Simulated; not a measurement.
# From HSE06 to G0W0: SiC (P6_3mc)

Aim: the quasiparticle gap of SiC (P6_3mc), starting from HSE06.

Calculated with an electronic-structure code; HSE06, then G0W0 on it, plane waves, PAW.

**Experimental background.**

- Gap 3.33 eV: band gap at cryogenic temperature; bulk crystal (literature value) (quoted in “Silicon carbide diodes for neutron detection”, 2020, arxiv:2009.14696).

Report form: the programs' logs are mostly left out.

In doubt: masses and optical values from hybrid runs of this build are listed as unsure (step 3), which bears on the screening that GW takes from such a start.

**1. The structure**

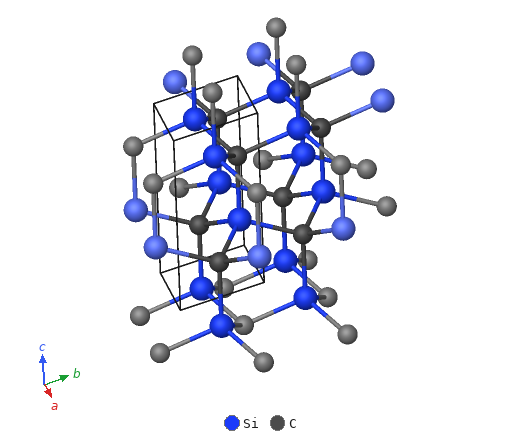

The starting structure, seen slightly off an axis (silicon blue, carbon dark grey). 2×2×1 cells are drawn. Some periodic images of atoms are drawn too.

The cell and positions are those that the Materials Project relaxed with its own functionals (PBE, PBE+U or r2SCAN), kept fixed.

**2. HSE06 levels on the mesh and at the corners of the zone**

HSE06 mixes in a quarter of exact exchange at short range. Exchange couples all pairs of k points, which makes a full band path dear, so levels are read on the mesh and at chosen points.

This step: DFT, HSE06, plane waves, PAW; PAW set soft_1.

input.yaml

```yaml
crystal:
  lattice:
    - [3.0735139282, 0.0, 0.0]
    - [-1.5367569641, 2.6617411407, 0.0]
    - [0.0, 0.0, 5.04524771]
  atoms:
    - { symbol: Si, position: [0.33333333, 0.66666667, 0.4996024] }
    - { symbol: Si, position: [0.66666667, 0.33333333, 0.9996024] }
    - { symbol: C, position: [0.33333333, 0.66666667, 0.8753976] }
    - { symbol: C, position: [0.66666667, 0.33333333, 0.3753976] }
kpoints:
  mp_grid: { grid: [6, 6, 4] }
  band_path:
    path:
      - [0.0, 0.0, 0.0]
      - [0.5, 0.0, 0.0]
      - [0.33333333, 0.33333333, 0.0]
      - [0.0, 0.0, 0.5]
      - [0.5, 0.0, 0.5]
      - [0.33333333, 0.33333333, 0.5]
    npoints: 1
hamiltonian:
  xc: hse06
  pseudopotentials: { kind: paw, paw: { folder: soft_1 } }
scf:
  occupations: { method: fixed }
  n_extra_bands: 5
output:
  eigenvalues: true
```

Started as:

```
> dft run input.yaml --threads 3 --pin off --max-ram 92160MiB --backend cuda --events-out ev --progress --plain --runs-dir out --devices 1 --max-vram 13GiB
```

Elapsed: 13 s, on 1 × NVIDIA H100 80GB HBM3 (shared by 6 runs) with 3 threads of AMD EPYC 7R13 (Zen 3), shared host; peak memory 1.2 GiB.

This step gave:

| Quantity | Value |
| --- | --- |
| gap | 3.158 eV |
| valence top at | Γ |
| conduction bottom at | K |
| least direct gap | 5.067 eV |
| exact-exchange fraction | 0.25 |

The gap is indirect, with the least direct gap 1.91 eV higher.

**3. The quasiparticle correction**

Now the one-shot GW correction: screening in the RPA, then the self-energy of the levels asked for. This step takes PAW set soft_1 files.

This step: G0W0 on HSE06, plane waves, PAW; PAW set soft_1.

input.yaml, the sections that differ from step 2:

```yaml
kpoints:
  mp_grid: { grid: [6, 6, 4] }
scf:
  occupations: { method: fixed }
gw:
  n_empty_bands: 123
  ecut_chi: 120
  qp_bands: [v2, c2]
  qp_kpoints: band_edges
  screening: { model: contour_deformation }
# crystal, hamiltonian: as in step 2
# output: removed
```

Run time: 28 s. Hardware: 1 × NVIDIA H100 80GB HBM3 (shared by 6 runs) with 3 threads; peak memory 1.4 GiB; 20 s of CPU time.

This step gave:

- bands summed: 131
- RPA ε∞ on this mesh (eigenvalues): 5.676, 5.696, 5.696
- plane waves in the screening matrix: 135
- q-points in the mesh: 144
- G0W0 gap on the mesh: 3.373 eV
- k of the valence top: 0, 0, 0
- k of the conduction bottom: 0.3333, 0.3333, 0
- starting gap on the mesh: 3.158 eV
- Z at the valence top: 0.8131
- Z at the conduction bottom: 0.8406
- least direct G0W0 gap on the computed points: 5.365 eV

The gap on the mesh goes from 3.16 eV to 3.37 eV, a correction of +0.22 eV. Between the two edge states, bare exchange in place of the xc potential would open the gap by 6.17 eV, and correlation takes back 5.95 eV.

Limits: finite bands, cutoff and mesh. v1 is the top filled band, c1 the lowest empty one. Levels before and after the correction, in eV, zero at the valence-band top of each column:

```
       conduction bottom  valence top
HSE06               3.16         0.00
 G0W0               3.37         0.00
```

```
                    level  occupation  energy (eV)
HSE06             Γ v2-v1           2        0.000
HSE06                Γ c1           0        5.980
HSE06                Γ c2           0        7.477
HSE06  (0.333 0.333 0) v2           2       -4.405
HSE06  (0.333 0.333 0) v1           2       -4.198
HSE06  (0.333 0.333 0) c1           0        3.158
HSE06  (0.333 0.333 0) c2           0        9.492
 G0W0             Γ v2-v1           2        0.000
 G0W0                Γ c1           0        6.331
 G0W0                Γ c2           0        7.764
 G0W0  (0.333 0.333 0) v2           2       -4.461
 G0W0  (0.333 0.333 0) v1           2       -4.266
 G0W0  (0.333 0.333 0) c1           0        3.373
 G0W0  (0.333 0.333 0) c2           0        9.736
```

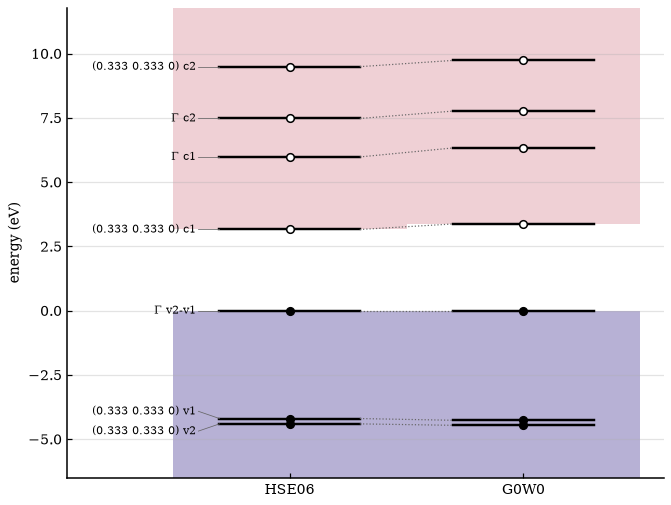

Levels before and after the correction. Shaded: valence and conduction bands. Filled marks are occupied levels, open marks empty ones.

How the two edges are built up, in eV (the quasiparticle level is the starting level plus Σx plus Σc less Vxc):

```
 run               edge  start      Σx     Σc     Vxc     Z     QP
G0W0        valence top   9.08  -18.43   1.97  -16.38  0.81   8.99
G0W0  conduction bottom  12.23   -6.06  -3.98  -10.17  0.84  12.37
```

For a hybrid start, Vxc holds its share of exact exchange.

**4. Results**

```
HSE06 gap            : 3.16 eV, indirect
G0W0 gap on the mesh : 3.37 eV, from k = Γ to k = (0.333, 0.333, 0.000)
GW settings          : 6×6×4 mesh, 123 empty bands, screening to 120 eV, PAW set soft_1 files
known limits         : not at the basis limit
```

What this shows: The correction moves the gap on the mesh from 3.16 eV to 3.37 eV (+0.22 eV): the valence edge shifts by −0.08 eV and the conduction edge by +0.13 eV on the run's own scale. Z is 0.81 and 0.84 at the edges, as usual for well-defined quasiparticles. The GW step took 28 s, about 2.1 times the 13 s of the HSE06 step. Bands and cutoff are finite, so the gap is not at the basis limit. The miss can reach some tenths of an eV and take either sign; the mesh is an error of its own. Against experiment, by G0W0@HSE06: the gap of 3.37 eV lies +0.04 eV from the measured 3.33 eV (kind not stated, quoted 2020). The calculation has static nuclei and no excitons; a measured gap holds zero-point and thermal motion, which mostly lowers it.

[Paths, hosts, dates, memory and timing lines, banners, echoed tables and standing remarks are left out of the program output.]

[Logs are printed without paths, hosts, clocks, repeated set-up lines and the standing remarks that a program may print on its own settings, such as how far it seeks lower states.]

[Runs of the session that timed out or met a known fault of the program may be left out.]

[Cells called generated may have been cut or substituted from an entry of the Crystallography Open Database or the Materials Project.]

[Hosts, paths, dates, database ids (printed as entryN), source tags and the programs' standing remarks are cut or masked in the printed files.]
